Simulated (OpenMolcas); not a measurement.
# C2H6Cl2Si (dichlorodimethylsilane): a chain of runs, part 3 of 3

OpenMolcas 26.06. Earlier steps stand in the parts before.

## (6) An energy scan at MC-PDFT[tPBE](2,2)/ANO-R1 (sfX2C, RICD fitting) (run 5)

File step5.input:

```
>>> EXPORT MOLCAS_PRINT=2
>>> COPY $CurrDir/step2.RasOrb $Project.RasOrb
>>> ForEach K in (1, 2, 3, 4, 5, 6, 7, 8, 9)

&gateway
  coord=$CurrDir/point$K.xyz
  basis=ANO-R1
  group=NoSym
  ricd

&seward

&rasscf
  fileorb=$Project.RasOrb
  spin=1
  nactel=2 0 0
  inactive=32
  ras2=2
  orblisting=Nothing

&mcpdft
  ksdft=T:PBE
>>> EndDo
```

Run with:

```bash
export MOLCAS_MEM=1860
pymolcas step5.input > step5.log
```

Standard output:

```text
--- Start Module: gateway ---

                                              &GATEWAY

                       available to each process: 1.9 GB of memory, 1 thread

++    Symmetry information:
      ---------------------

                    Character Table for C1

                             E
                    a        1  x, y, xy, Rz, z, xz, Ry, yz, Rx, I
--

++    Basis set information:
      ----------------------

      Basis set label: C.ANO-R...3S2P1D.

      Electronic valence basis set:
      ------------------
      Associated Effective Charge   6.000000 au
      Associated Actual Charge      6.000000 au
      Nuclear Model: Finite nucleus - Gaussian distribution
        Gaussian exponent, Xi/bohr**(-2):  6.80775E+08

      Shell  nPrim  nBasis  Cartesian Spherical Contaminant
         s      12       3        X
         p       7       2        X
         d       3       1                 X

      Basis set label: SI.ANO-R...4S3P1D.

      Electronic valence basis set:
      ------------------
      Associated Effective Charge  14.000000 au
      Associated Actual Charge     14.000000 au
      Nuclear Model: Finite nucleus - Gaussian distribution
        Gaussian exponent, Xi/bohr**(-2):  4.34677E+08

      Shell  nPrim  nBasis  Cartesian Spherical Contaminant
         s      16       4        X
         p      11       3        X
         d       7       1                 X

      Basis set label: C.ANO-R...3S2P1D.

      Electronic valence basis set:
      ------------------
      Associated Effective Charge   6.000000 au
      Associated Actual Charge      6.000000 au
      Nuclear Model: Finite nucleus - Gaussian distribution
        Gaussian exponent, Xi/bohr**(-2):  6.80775E+08

      Shell  nPrim  nBasis  Cartesian Spherical Contaminant
         s      12       3        X
         p       7       2        X
         d       3       1                 X

      Basis set label: CL.ANO-R...4S3P1D.

      Electronic valence basis set:
      ------------------
      Associated Effective Charge  17.000000 au
      Associated Actual Charge     17.000000 au
      Nuclear Model: Finite nucleus - Gaussian distribution
        Gaussian exponent, Xi/bohr**(-2):  3.84638E+08

      Shell  nPrim  nBasis  Cartesian Spherical Contaminant
         s      17       4        X
         p      11       3        X
         d       7       1                 X

      Basis set label: H.ANO-R...2S1P.

      Electronic valence basis set:
      ------------------
      Associated Effective Charge   1.000000 au
      Associated Actual Charge      1.000000 au
      Nuclear Model: Finite nucleus - Gaussian distribution
        Gaussian exponent, Xi/bohr**(-2):  2.12482E+09

      Shell  nPrim  nBasis  Cartesian Spherical Contaminant
         s       7       2        X
         p       4       1        X
--

++    Molecular structure info:
      -------------------------

                    ************************************************
                    **** Cartesian Coordinates / bohr, angstrom ****
                    ************************************************

     Center  Label                x              y              z                     x              y              z
        1      C1              -2.499650       0.518424       0.880425             -1.322758       0.274338       0.465901
        2      SI2              0.093428       0.757364      -0.888908              0.049440       0.400780      -0.470390
        3      C3               2.671940      -1.424135       0.017650              1.413930      -0.753620       0.009340
[... 7 lines of this table left out ...]
       11      H11              2.038259      -3.383422      -0.135871              1.078600      -1.790430      -0.071900

                    ***************************************
                    *    InterNuclear Distances / bohr    *
                    ***************************************

               1 C1            2 SI2           3 C3            4 CL4           5 CL5           6 H6
    1 C1       0.000000
    2 SI2      3.148284        0.000000
    3 C3       5.591357        3.497072        0.000000
    4 CL4      5.732223        3.889290        6.003549        0.000000
[... 6 lines of this table left out ...]
   11 H11      6.070410        4.636329        2.064928        6.346707        7.833189        6.655763

               7 H7            8 H8            9 H9           10 H10          11 H11
    7 H7       0.000000
    8 H8       3.349741        0.000000
    9 H9       7.954181        6.654815        0.000000
   10 H10      8.896903        7.837360        3.349751        0.000000
   11 H11      7.953787        5.746509        3.356424        3.349737        0.000000

                    *******************************************
                    *    InterNuclear Distances / angstrom    *
                    *******************************************

               1 C1            2 SI2           3 C3            4 CL4           5 CL5           6 H6
    1 C1       0.000000
    2 SI2      1.666000        0.000000
    3 C3       2.958818        1.850571        0.000000
    4 CL4      3.033362        2.058124        3.176941        0.000000
[... 6 lines of this table left out ...]
   11 H11      3.212323        2.453440        1.092713        3.358533        4.145145        3.522078

[... 157 lines left out ...]
      Convergence after 11 iterations
[... 12 lines left out ...]
      conf/sym  11     Coeff  Weight
[... 14 lines left out ...]
      RASSCF energy for state  1                  -1290.81508662
[... 42 lines left out ...]
      Dipole Moment (debye):
[... 125 lines left out ...]
      Wave function energy weight                0.00
[... 282 lines left out ...]
      Nuclear repulsion energy =  364.64073545
[... 90 lines left out ...]
      printout of CI-coefficients larger than  0.05 for root  1
[... 9 lines left out ...]
      *                                                    Final results                                                     *
[... 19 lines left out ...]
::    RASSCF root number  1 Total energy:  -1290.83806380
[... 99 lines left out ...]
      Spin density orbitals for root   1 are written to the SPDORB.1 file
[... 117 lines left out ...]
      Total MCPDFT energy for state   1                                 -1292.72622655
[... 300 lines left out ...]
      Convergence after 10 iterations
[... 12 lines left out ...]
      conf/sym  11     Coeff  Weight
[... 14 lines left out ...]
      RASSCF energy for state  1                  -1290.83286466
[... 42 lines left out ...]
      Dipole Moment (debye):
[... 125 lines left out ...]
      Wave function energy weight                0.00
[... 282 lines left out ...]
      Nuclear repulsion energy =  352.09496428
[... 90 lines left out ...]
      printout of CI-coefficients larger than  0.05 for root  1
[... 9 lines left out ...]
      *                                                    Final results                                                     *
[... 19 lines left out ...]
::    RASSCF root number  1 Total energy:  -1290.80551388
[... 99 lines left out ...]
      Spin density orbitals for root   1 are written to the SPDORB.1 file
[... 117 lines left out ...]
      Total MCPDFT energy for state   1                                 -1292.68811738
[... 300 lines left out ...]
      Convergence after 10 iterations
[... 12 lines left out ...]
      conf/sym  11     Coeff  Weight
[... 14 lines left out ...]
      RASSCF energy for state  1                  -1290.76445601
[... 42 lines left out ...]
      Dipole Moment (debye):
[... 126 lines left out ...]
      Wave function energy weight                0.00
[... 282 lines left out ...]
      Nuclear repulsion energy =  336.22419044
[... 90 lines left out ...]
      printout of CI-coefficients larger than  0.05 for root  1
[... 9 lines left out ...]
      *                                                    Final results                                                     *
[... 19 lines left out ...]
::    RASSCF root number  1 Total energy:  -1290.72758695
[... 100 lines left out ...]
      Spin density orbitals for root   1 are written to the SPDORB.1 file
[... 117 lines left out ...]
      Total MCPDFT energy for state   1                                 -1292.59819365
[... 300 lines left out ...]
      Convergence after 10 iterations
[... 12 lines left out ...]
      conf/sym  11     Coeff  Weight
[... 14 lines left out ...]
      RASSCF energy for state  1                  -1290.70737182
[... 42 lines left out ...]
      Dipole Moment (debye):
[... 126 lines left out ...]
      Wave function energy weight                0.00
[... 282 lines left out ...]
      Nuclear repulsion energy =  320.75777077
[... 90 lines left out ...]
      printout of CI-coefficients larger than  0.05 for root  1
[... 9 lines left out ...]
      *                                                    Final results                                                     *
[... 19 lines left out ...]
::    RASSCF root number  1 Total energy:  -1290.70053009
[... 100 lines left out ...]
      Spin density orbitals for root   1 are written to the SPDORB.1 file
[... 117 lines left out ...]
      Total MCPDFT energy for state   1                                 -1292.56064981
[... 302 lines left out ...]
      Convergence after  6 iterations
[... 12 lines left out ...]
      conf/sym  11     Coeff  Weight
[... 14 lines left out ...]
      RASSCF energy for state  1                  -1290.69930185
[... 42 lines left out ...]
      Dipole Moment (debye):
[... 43 lines left out ...]
      NBO located      0.997 non-bonded electrons on atom C1
      NBO located      0.997 non-bonded electrons on atom SI2
      NBO located      1.000 non-bonded electrons on atom SI2
      NBO located      1.000 non-bonded electrons on atom SI2
      NBO located      0.999 non-bonded electrons on atom SI2
      NBO located      0.999 non-bonded electrons on atom SI2
      NBO located      0.997 non-bonded electrons on atom C3
      NBO located      1.017 non-bonded electrons on atom CL4
      NBO located      1.006 non-bonded electrons on atom CL4
      NBO located      0.998 non-bonded electrons on atom CL4
      NBO located      1.000 non-bonded electrons on atom CL4
      NBO located      1.000 non-bonded electrons on atom CL4
      NBO located      1.000 non-bonded electrons on atom CL4
      NBO located      1.000 non-bonded electrons on atom CL4
      NBO located      0.992 non-bonded electrons on atom CL5
      NBO located      0.998 non-bonded electrons on atom CL5
      NBO located      1.000 non-bonded electrons on atom CL5
      NBO located      1.000 non-bonded electrons on atom CL5
      NBO located      1.000 non-bonded electrons on atom CL5
      NBO located      1.000 non-bonded electrons on atom CL5
      The remaining   16.304 electrons are to be considered as diffuse
--

--

      Average orbitals are written to the RASORB file
      Natural orbitals for root   1 are written to the RASORB.1 file
      Spin density orbitals for root   1 are written to the SPDORB.1 file

--- Stop Module: rasscf /rc=_RC_ALL_IS_WELL_ ---
--- Module rasscf spent 2 seconds ---

--- Start Module: mcpdft ---

                                              &MCPDFT

                       available to each process: 1.9 GB of memory, 1 thread

 ###############################################################################
 ###    WARNING: Deprecation warning: KSDF should be replaced                ###
 ###    with FUNC keyword                                                    ###
 ###############################################################################

++    Wave function specifications:
      -----------------------------

      Number of closed shell electrons          64
      Number of electrons in active shells       2
      Max number of holes in RAS1 space          0
      Max nr of electrons in RAS3 space          0
      Number of inactive orbitals               32
      Number of active orbitals                  2
      Number of secondary orbitals              78
      Spin quantum number                      0.0
      State symmetry                             1
      Number of CSFs                             3
      Number of RASSCF root(s) available         1
--

++    Orbital specifications:
      -----------------------

      Symmetry species                           1
                                                 a
      Frozen orbitals                            0
      Inactive orbitals                         32
      Active orbitals                            2
      RAS1 orbitals                              0
      RAS2 orbitals                              2
      RAS3 orbitals                              0
      Secondary orbitals                        78
      Deleted orbitals                           0
      Number of basis functions                112
--

++    MCPDFT specifications:
      ----------------------

      Cholesky decomposition                     On
      Type of calculation                        MC-PDFT
      On-Top Functional                          T:PBE
      Exchange scaling factor                    1.00
      Correlation scaling factor                 1.00
      Wave function energy weight                0.00
--

      Numerical integration parameters
      --------------------------------
      Radial quadrature type:                         MHL
      Size of radial grid:                            75
      Lebedev angular grid:                           29
      Angular grid pruned with the crowding factor:  3.00E+00
                                 and fading factor:  6.00E+00
      Screening threshold for integral computation:   1.00E-11
      Radial quadrature accuracy:                     1.00E-25
      Maximum batch size:                             128
      AO values are stored on disk

++    DFT functional specifications:
      ------------------------------
      Using Libxc version: 6.2.2
      Please cite the following reference:
      S. Lehtola, C. Steigemann, M. J.T. Oliveira, and M. A.L. Marques.,  SoftwareX 7, 1–5 (2018) doi:10.1016/j.softx.2017.11.002

      * Perdew, Burke & Ernzerhof
        - J. P. Perdew, K. Burke, and M. Ernzerhof.,  Phys. Rev. Lett. 77, 3865 (1996) doi:10.1103/PhysRevLett.77.3865
        - J. P. Perdew, K. Burke, and M. Ernzerhof.,  Phys. Rev. Lett. 78, 1396 (1997) doi:10.1103/PhysRevLett.78.1396
      * Perdew, Burke & Ernzerhof
        - J. P. Perdew, K. Burke, and M. Ernzerhof.,  Phys. Rev. Lett. 77, 3865 (1996) doi:10.1103/PhysRevLett.77.3865
        - J. P. Perdew, K. Burke, and M. Ernzerhof.,  Phys. Rev. Lett. 78, 1396 (1997) doi:10.1103/PhysRevLett.78.1396
--
   File JOBOLD not found -- use JOBIPH.
      The MO-coefficients are taken from the file:
      JOBIPH
 Reference MC-SCF energies taken from JOBIPH

++    MC-PDFT RESULTS, STATE 0001
      ---------------------------

      MCSCF reference energy                                            -1290.69930185

      Integrated total density:                                                 66.000
      Integrated alpha density before functional transformation:                33.000
      Integrated  beta density before functional transformation:                33.000
      Integrated alpha density  after functional transformation:                33.995
      Integrated  beta density  after functional transformation:                32.005
      Integrated alpha tau     before functional transformation:                 0.000
      Integrated  beta tau     before functional transformation:                 0.000
      Integrated alpha tau      after functional transformation:                 0.000
      Integrated  beta tau      after functional transformation:                 0.000
      NOTE:
      Densities after transformation are intermediate quantities
      and should not be interpreted as real spin densities

      Exchange energy scaling factor                                          1.000000
      Correlation energy scaling factor                                       1.000000

      Integrated alpha exchange energy                                      -44.377670
      Integrated beta  exchange energy                                      -43.531632
      Integrated  correlation   energy                                       -2.400609

      Nuclear Repulsion energy                                            312.18757342
      CASSCF contribution energy                                        -1202.24925178
      On-top energy                                                       -90.30991059

      Total MCPDFT energy for state   1                                 -1292.55916237
--

::    MCPDFT root number  1 Total energy:  -1292.55916237

--- Stop Module: mcpdft /rc=_RC_ALL_IS_WELL_ ---
--- Module mcpdft spent 1 second ---

>>> END FOREACH

.##################.
.# Happy landing! #.
.##################.

    Timing: Wall=92.36 User=86.66 System=5.22
```

Run time: 93 s. Hardware: 1 thread of Intel Xeon 6975P-C (Granite Rapids), shared host; peak memory 0.09 GiB.

The scan, from its lowest point:

| Si2–C1 (Å) | energy (kJ/mol) |
| --- | --- |
| 1.666 | 49.1 |
| 1.851 | 0.0 |
| 2.036 | 20.5 |
| 2.313 | 100.1 |
| 2.683 | 219.5 |
| 3.146 | 336.2 |
| 3.701 | 408.8 |
| 4.441 | 434.7 |
| 5.552 | 438.6 |

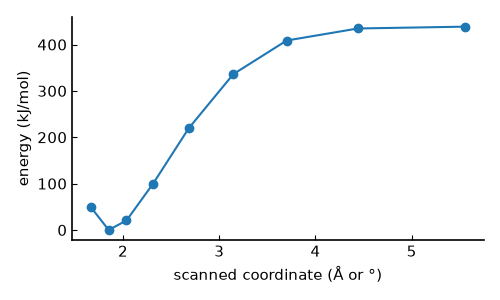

Energy along the scan.

## (7) Results

The summary covers parts 1 to 3.

| quantity | value |
| --- | --- |
| run 1, HF/ANO-R0: total energy | -1290.10414 Eh |
| run 1, HF/ANO-R0: dipole moment | 1.67 D |
| run 1, HF/ANO-R0: HOMO energy | -11.57 eV |
| run 1, HF/ANO-R0: LUMO energy | 4.52 eV |
| run 1, HF/ANO-R0: HOMO–LUMO gap | 16.09 eV |
| run 2, CASSCF(2,2)/ANO-R1: total energy | -1290.83805 Eh |
| run 2, CASSCF(2,2)/ANO-R1: dipole moment (CASSCF density) | 2.57 D |
| run 3, CASPT2(2,2)/ANO-R1: lowest energy of the scan | -1291.49319 Eh |
| run 4, SC-NEVPT2(2,2)/ANO-R1: lowest energy of the scan | -1291.48754 Eh |
| run 5, MC-PDFT[tPBE](2,2)/ANO-R1: lowest energy of the scan | -1292.72623 Eh |

Mulliken charges (run 1, HF/ANO-R0) run from -1.08 on C1 to +0.96 on Si2.
